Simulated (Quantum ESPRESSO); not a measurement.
# Atoms in NiH₂O₂

NiH₂O₂, monoclinic, space group C2/m (No. 12), with a = 5.540 Å, b = 3.169 Å, c = 4.632 Å and β = 90.1°. The picture shows the structure after relaxing cell and atoms with PBE in Quantum ESPRESSO.

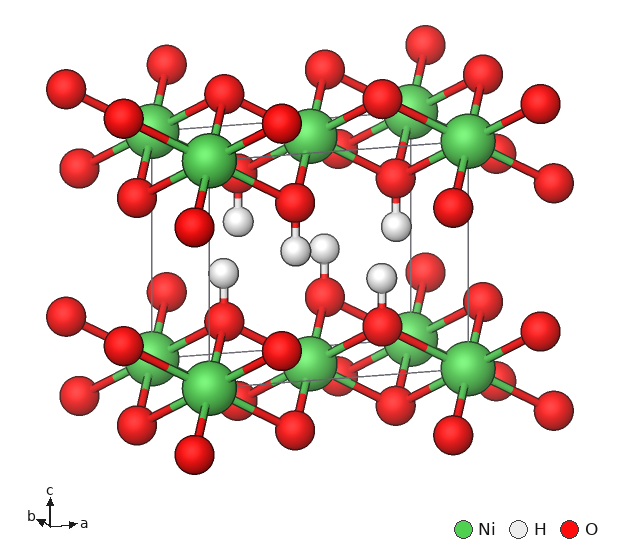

The frame is the conventional cell. Atoms beyond the cell are drawn where they complete the neighbours of those inside.

**By how many O atoms is Ni surrounded, and in which shape?** Six O, at the corners of a distorted octahedron, 2.09 Å away.

**How many O atoms surround each H, and how far away?** One O, 0.98 Å away.

**And seen from O: to which atoms is it bound?** To one H and three Ni.

The run (Quantum ESPRESSO's pw.x, cell relaxation, PBE, spin-polarised, NiH2O2, 10 atoms, k-mesh 8×8×4, cutoff 612.3 eV) took 18 min on 8 MPI ranks of Arm Neoverse V2, shared host.

[This study's Quantum ESPRESSO runs used version 7.5.]
